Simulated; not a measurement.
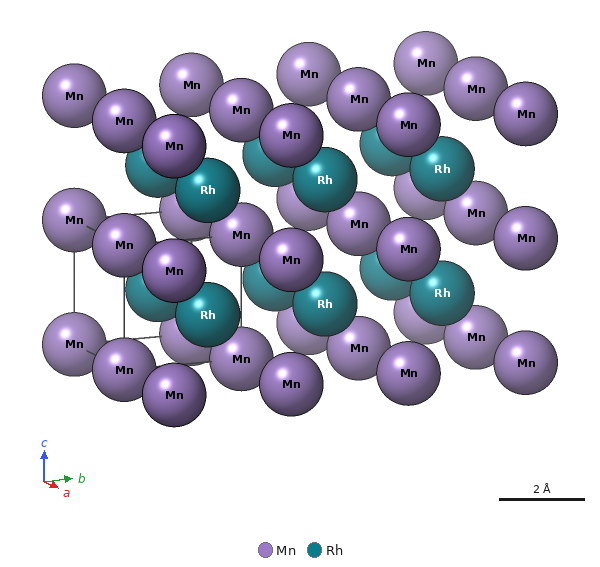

**Figure 1.** The structure as given in the input (spheres-only view of the cell of the calculation, repeated 2 × 3 × 2, seen slightly off an axis).

Single-point calculation, with input and output: MnRh

MnRh (Pm-3m, 2 atoms in the cell), computed with DFT, r2SCAN, plane waves, PAW, spin-polarised.

The structure derives from an entry of the Crystallography Open Database. Figures and captions count atoms from 1; the log counts them from 0 in places.

## Output
```
Engine: dft, aarch64-unknown-linux-gnu
Pseudopotentials: kind: paw
Pseudopotential: Mn, paw, valence charge 15, recommended cutoff 500 eV (meta_gga), Mn.paw
Pseudopotential: Rh, paw, valence charge 17, recommended cutoff 500 eV (meta_gga), Rh.paw
Functional definition: r2SCAN
  parameter k0 = 0.174
  parameter k1 = 0.065
  parameter a1 = 4.9479
  exchange = r2scan_x(k0 = k0, k1 = k1, a1 = a1)
  correlation = r2scan_c
Crystal: 2 atoms, lattice volume = 27.622 Å³
Basis set: ecut = 500 eV, 739 PW (Γ), exchange–correlation on 96×96×96 points (64 copies of the dense FFT grid, shifted against one another)
Bands: 23, of which v1, the nominal top of the filled ones, is band 16 counted from 1 (15 counted from 0)
Symmetry: 48 space group operations
Space group: Pm-3m (ITA 221), of the structure as read, at distance tolerance 3.0e-5 Å
Magnetic group: BNS 221.92 (UNI 1594), of the structure as read, at distance tolerance 3.0e-5 Å
k-points: 84 of 1728
Non-local potential: Mn, projectors of the file, l = 0: 3, l = 1: 2, l = 2: 3, l = 3: 1
Non-local potential: Rh, projectors of the file, l = 0: 3, l = 1: 2, l = 2: 2, l = 3: 1
PAW form: soft (Blöchl's): semilocal exchange-correlation on the pseudo side does not see the compensation charge
PAW frozen core: Mn, regenerated for the run's functional (the file was generated under x = pbe(κ = 0.804, μ = 0.2195149727645171), c = pbe(β = 0.06672455060314922))
PAW frozen core: Rh, regenerated for the run's functional (the file was generated under x = pbe(κ = 0.804, μ = 0.2195149727645171), c = pbe(β = 0.06672455060314922))
PAW one-centre angular grid: Mn, 590 points (default); XC on 160 Gauss nodes
PAW one-centre angular grid: Rh, 590 points (default); XC on 160 Gauss nodes
Initial density: superposition of atomic densities (chi_scale 0.3, normalization cell)
Starting moments: Σ|m| = 4.66 μB on 2 of 2 sites
Initial wavefunctions: pseudopotential atomic-orbital guess
Functional: x = r2scan, c = r2scan; τ floored in thin density (d = 2e-4 eV/Å³)
SCF iter   1: F=—  HF=-10320.312943 eV  |F-HF|=—  |Δ(HF+E_count)|=         —  Δρ=4.90e-2 (↑4.51e-2 ↓4.90e-2)  dr2=2.09e0  dr2_τ=2.02e-2  dr2_m=1.03e-1  M=4.150 μB ∫|m|=4.203 μB  β_m=1.00  ethr=3.10e-3  ⟨swp⟩=4.8  Hψ=14775  notcnv=0
Mixer restart at iter 1: flushing history
preconditioner: auto → none  [metal: Δε(μ)=0.021 eV  Ē_g=9.807 eV  σ=0.100 eV  W_gap=0.12  n_scr=6 (ndim 8)  ℏωp=28.3 eV  f_vac=0.000  D(μ)=1.92/eV (n_scr^D=18)  sad-step TF]
SCF iter   2: F=—  HF=-10319.974950 eV  |F-HF|=—  |Δ(HF+E_count)|=   3.38e-1  Δρ=2.97e-2 (↑2.14e-2 ↓2.97e-2)  dr2=7.40e-1  dr2_τ=5.73e-3  dr2_m=1.48e-2  M=4.108 μB ∫|m|=4.290 μB  β_m=1.00  ethr=3.10e-3  ⟨swp⟩=2.2  Hψ=6561  notcnv=0  defer=255  κ⁻¹=1.0e0(r=1)
SCF iter   3: F=—  HF=-10320.022088 eV  |F-HF|=—  |Δ(HF+E_count)|=   4.71e-2  Δρ=9.17e-3 (↑9.17e-3 ↓6.57e-3)  dr2=2.33e-2  dr2_τ=1.45e-3  dr2_m=4.10e-3  M=4.104 μB ∫|m|=4.374 μB  β_m=1.00  ethr=2.31e-3  ⟨swp⟩=2.2  Hψ=6270  notcnv=0  defer=255  κ⁻¹=1.0e-1(r=2)
SCF iter   4: F=—  HF=-10320.069572 eV  |F-HF|=—  |Δ(HF+E_count)|=         —  Δρ=5.69e-3 (↑5.69e-3 ↓4.66e-3)  dr2=9.13e-3  dr2_τ=3.81e-4  dr2_m=3.91e-4  M=4.119 μB ∫|m|=4.372 μB  β_m=1.00  ethr=7.28e-5  ⟨swp⟩=1.8  Hψ=6175  notcnv=0  defer=250
Mixer restart at iter 4: flushing history
SCF iter   5: F=—  HF=-10320.092772 eV  |F-HF|=—  |Δ(HF+E_count)|=   2.32e-2  Δρ=3.92e-3 (↑3.92e-3 ↓3.41e-3)  dr2=4.64e-3  dr2_τ=2.34e-4  dr2_m=5.90e-5  M=4.124 μB ∫|m|=4.370 μB  β_m=1.00  ethr=2.85e-5  ⟨swp⟩=1.9  Hψ=5079  notcnv=0  defer=250  κ⁻¹=1.0e0(r=1)
SCF iter   6: F=—  HF=-10320.115441 eV  |F-HF|=—  |Δ(HF+E_count)|=   2.27e-2  Δρ=1.33e-3 (↑1.33e-3 ↓1.28e-3)  dr2=7.96e-4  dr2_τ=2.64e-5  dr2_m=3.80e-6  M=4.132 μB ∫|m|=4.373 μB  β_m=1.00  ethr=1.45e-5  ⟨swp⟩=2.0  Hψ=7342  notcnv=0  defer=253  κ⁻¹=1.1e-1(r=2)
SCF iter   7: F=—  HF=-10320.119709 eV  |F-HF|=—  |Δ(HF+E_count)|=   4.27e-3  Δρ=4.65e-4 (↑3.94e-4 ↓4.65e-4)  dr2=1.36e-4  dr2_τ=3.09e-6  dr2_m=3.02e-6  M=4.135 μB ∫|m|=4.376 μB  β_m=1.00  ethr=2.49e-6  ⟨swp⟩=2.1  Hψ=7010  notcnv=0  defer=253  κ⁻¹=4.7e-2(r=3)
SCF iter   8: F=—  HF=-10320.120275 eV  |F-HF|=—  |Δ(HF+E_count)|=   5.66e-4  Δρ=2.72e-4 (↑2.72e-4 ↓1.78e-4)  dr2=3.53e-5  dr2_τ=3.67e-7  dr2_m=1.20e-6  M=4.136 μB ∫|m|=4.378 μB  β_m=1.00  ethr=4.25e-7  ⟨swp⟩=2.2  Hψ=5761  notcnv=0  defer=253  κ⁻¹=4.3e-3(r=4)
SCF iter   9: F=—  HF=-10320.120483 eV  |F-HF|=—  |Δ(HF+E_count)|=   2.09e-4  Δρ=1.17e-4 (↑1.17e-4 ↓6.77e-5)  dr2=5.05e-6  dr2_τ=5.27e-8  dr2_m=5.97e-7  M=4.137 μB ∫|m|=4.378 μB  β_m=1.00  ethr=1.10e-7  ⟨swp⟩=2.3  Hψ=5544  notcnv=0  defer=253  κ⁻¹=6.3e-4(r=5)
SCF iter  10: F=—  HF=-10320.120521 eV  |F-HF|=—  |Δ(HF+E_count)|=   3.77e-5  Δρ=2.04e-5 (↑2.04e-5 ↓1.94e-5)  dr2=1.60e-7  dr2_τ=7.75e-9  dr2_m=2.35e-8  M=4.137 μB ∫|m|=4.378 μB  β_m=1.00  ethr=1.58e-8  ⟨swp⟩=2.4  Hψ=6522  notcnv=0  defer=253  κ⁻¹=3.1e-5(r=6)
SCF iter  11: F=—  HF=-10320.120521 eV  |F-HF|=—  |Δ(HF+E_count)|=   1.18e-7  Δρ=8.63e-6 (↑8.63e-6 ↓8.19e-6)  dr2=3.05e-8  dr2_τ=2.23e-9  dr2_m=9.11e-10  M=4.137 μB ∫|m|=4.378 μB  β_m=1.00  ethr=5.00e-10  ⟨swp⟩=2.3  Hψ=6007  notcnv=0  defer=253  κ⁻¹=3.1e-6(r=7)
SCF iter  12: F=—  HF=-10320.120521 eV  |F-HF|=—  |Δ(HF+E_count)|=   3.11e-8  Δρ=3.77e-6 (↑3.74e-6 ↓3.77e-6)  dr2=4.52e-9  dr2_τ=3.96e-10  dr2_m=4.12e-10  M=4.137 μB ∫|m|=4.378 μB  β_m=1.00  ethr=9.54e-11  ⟨swp⟩=2.0  Hψ=6337  notcnv=0  defer=253  κ⁻¹=5.9e-7(r=8)
SCF iter  13: F=-10320.120521 eV  HF=-10320.120521 eV  |F-HF|=1.47e-9  |Δ(HF+E_count)|=   8.88e-8  Δρ=1.63e-6 (↑1.63e-6 ↓1.52e-6)  dr2=2.20e-9  dr2_τ=3.90e-11  dr2_m=7.39e-11  M=4.137 μB ∫|m|=4.378 μB  ethr=1.41e-11  ⟨swp⟩=5.4  Hψ=14606  notcnv=0
SCF 1 converged in 13 iterations: F = -10320.120521 eV  dr2 = 2.20e-9
  greatest PAW one-centre occupation: 1.003 electrons in one spin orbital (limit 2), on the Mn atom at site 0 (counted from 0), in its partial waves of l = 1
```

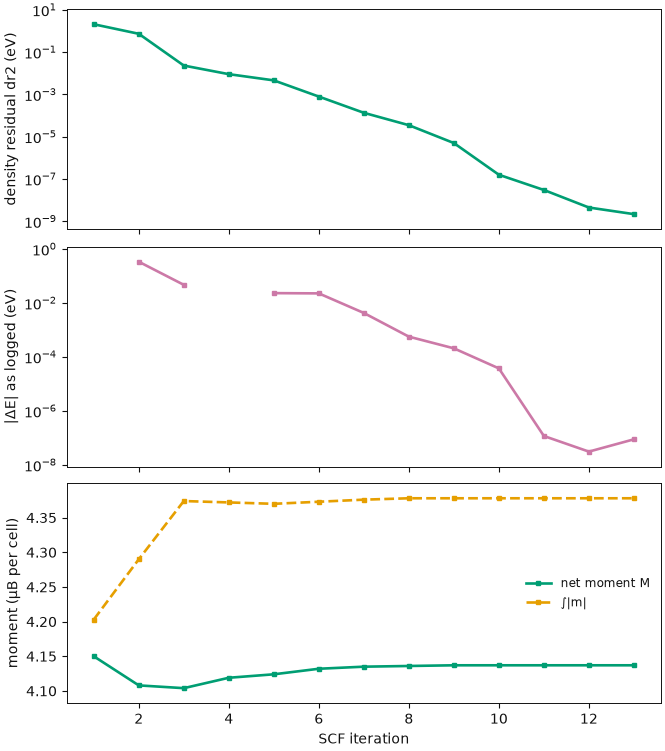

**Figure 2.** Convergence of the self-consistent field: density residual dr2, size of the energy change and magnetic moment against the SCF iteration. The residual falls at every step. The net moment stays at 4.1 μB per cell.

```
this state was not tested for a lower state beside it, because the mixer in use, unlike msr1, does not test its closes by its own steps (another_mixer; see scf.mixing.algorithm and scf.lower_state_search)
SCF converged after 13 iterations
Magnetization: 4.1373 μB (18.0687 up, 13.9313 down)
Absolute magnetization: 4.3722 μB (∫|ρ↑−ρ↓|, with the PAW one-centre terms)
Spin contamination: 0.2183 ħ² per cell (⟨S²⟩ above its minimum at these occupations)
Per-site moments (μB) at R_I (Å): [(3.696397343076604, 1.079874869653612), (0.4463892174328218, 1.079874869653612)]
Free energy (F): -10320.120521 eV
Harris-Foulkes:  -10320.120521 eV  (|F-HF|=1.47e-9)
Internal energy: -10320.113870 eV  (E = F + TS)
E sigma→0 (E₀):  -10320.117195 eV
Entropy (-TS):   -0.006651 eV (-3.326 meV/atom)
Fermi energy:    18.552524 eV
--- Per-component energies (eV) ---
  E_band       = -355.235357
  E_kinetic    = 874.704051
  E_local      = -3416.302417  (includes V_loc(G=0)·N_el)
  E_nonlocal   = 604.153747
  E_hartree    = 1309.225362
  E_xc         = -325.838422
  E_vxc        = -475.025691  (∫ρ·V_xc dr)
  E_paw        = -4917.753886  (= ΣΔE_a)
  E_vpaw       = -593.780599  (= ΣTr[D̂ρ^β])
  E_aug_tail   = 0.000644  (compensation charges beyond the density's cutoff)
  E_vtau       = 32.565672  (kinetic-family band-sum trace: ∫τ·v_τ [+ j·A + Jᵃ·Aᵃ] dr)
  E_ewald      = -4447.649947
  E_core_change = -0.653003  (= ΣΔE_core)
  E_smearing   = -0.006651  (= −TS)
  E_closure    = -0.000000  (closes the sum)
  Σ components = -10320.120521   (vs F -10320.120521, Δ=0.00e0)
--- Forces (eV/Å), atoms counted from 1 ---
  atom   1  Mn    -0.00000000     0.00000000     0.00000000
  atom   2  Rh     0.00000000    -0.00000000     0.00000000
  max |Σ_I F_I| component: 7.10e-29 eV/Å
--- Stress (GPa, compression-positive) ---
       -0.077359       0.000000       0.000000
        0.000000      -0.077359       0.000000
        0.000000       0.000000      -0.077359
  P = ⅓ Tr σ = -0.0774 GPa (-0.774 kbar)
--- Band table (eV; the first three rows and the last of 168) ---
  k-point 0 ↑: bands = ["-65.8874", "-62.0585", "-33.3358", "-33.3358", "-33.3358", "-29.1061", "-29.1061", "-29.1061", "10.5346", "12.9199", "12.9199", "15.6691", "15.6691", "15.6691", "17.1399", "17.1399", "18.8338", "18.8338", "18.8338", "27.8177", "27.8177", "27.8177", "35.1194"]
  k-point 1 ↑: bands = ["-65.8871", "-62.0580", "-33.3386", "-33.3351", "-33.3351", "-29.1151", "-29.1060", "-29.1060", "10.6769", "12.9840", "13.0054", "15.6695", "15.6695", "15.7120", "17.0611", "17.1719", "18.6669", "18.6669", "18.7807", "27.0725", "28.1386", "28.1386", "34.9741"]
  k-point 2 ↑: bands = ["-65.8861", "-62.0567", "-33.3464", "-33.3332", "-33.3332", "-29.1398", "-29.1059", "-29.1059", "11.0905", "13.1735", "13.2433", "15.6775", "15.6775", "15.8373", "16.8310", "17.2647", "18.2392", "18.2392", "18.6274", "25.4262", "29.0242", "29.0242", "34.6013"]
  k-point 83 ↓: bands = ["-61.4888", "-60.5918", "-28.6548", "-28.6548", "-28.6548", "-28.1197", "-28.1197", "-28.1197", "14.6190", "14.6190", "14.6190", "18.1985", "18.1985", "18.1985", "19.4989", "19.4989", "22.4111", "22.4111", "28.4724", "28.4724", "28.4724", "29.2496", "29.3578"]
```

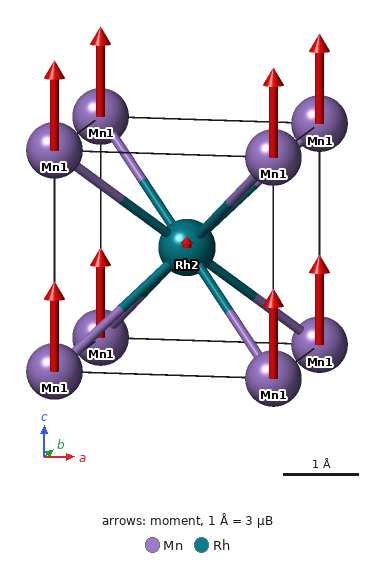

**Figure 3.** Magnetic moments of the sites as red arrows (ball-and-stick view of the cell of the calculation, seen slightly off an axis; atoms are numbered from 1 in the order of the input); small moments hardly show. The run is collinear, so the axis drawn is arbitrary. Site moments: Mn1 (3.70 μB); Rh2 (0.45 μB). They are counted near the atoms and needn't add up to the moment of the cell.

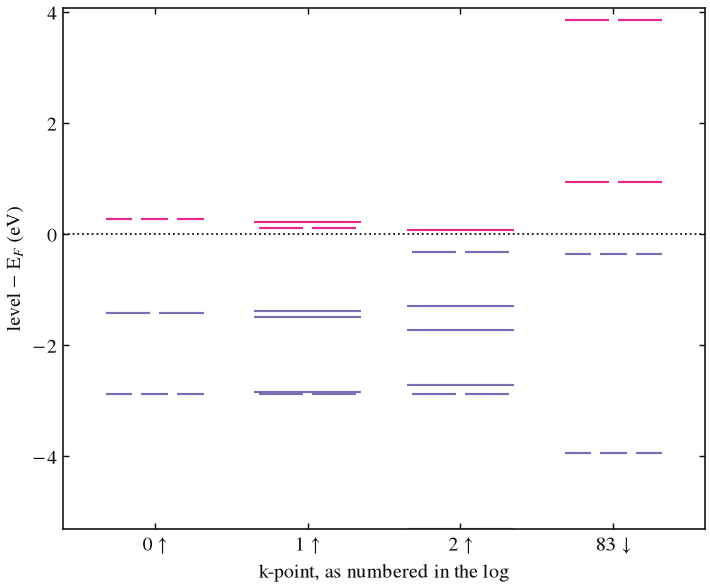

**Figure 4.** Kohn–Sham levels near the Fermi level (dotted) at the few k-points that the log prints; levels within 0.02 eV of each other stand side by side. The system is metallic on the full mesh.

The run was set up as follows.

## Input
```yaml
crystal:
  lattice:
    - [3.0228656809, 0.0, 0.0]
    - [0.0, 3.0228656809, 0.0]
    - [0.0, 0.0, 3.0228656809]
  atoms:
    - { symbol: Mn, position: [0.0, 0.0, 0.0], spin: 4.11 }
    - { symbol: Rh, position: [0.5, 0.5, 0.5], spin: 0.55 }
basis:
  ecutwfc: 500
kpoints:
  mp_grid: { grid: [12, 12, 12] }
hamiltonian:
  xc: r2scan
scf:
  occupations: { method: gaussian, width: 0.1 }
  initial_density: { chi_scale: 0.3 }
output:
  forces: true
  eigenvalues: true
  stress: true
magnetization:
  spin_polarized: true
```

Launched with:
```bash
dft run input.yaml --threads 2 --pin off --max-ram 5120MiB --backend cpu --events-out ev --progress --plain --runs-dir out
```

## Key numbers

```csv
quantity,value
outcome,converged
space group (tolerance 0.01 Å),Pm-3m (221)
electrons treated,32
free energy,−10320.1205 eV
Fermi energy,18.553 eV
gap on the k-point mesh,none (metallic)
net moment of the cell,4.14 μB
integrated absolute moment,4.37 μB
pressure,−0.08 GPa
largest force (length of the vector),under 0.001 eV/Å
hardware,"2 threads of Arm Neoverse V1, 24 GiB of memory available, shared host"
wall time,11 s (CPU time 21 s)
peak memory,0.47 GiB
```

Settings chosen away from the usual ones: scf.initial_density.chi_scale set to 0.3. The program warns: the state was not tested for a lower one.
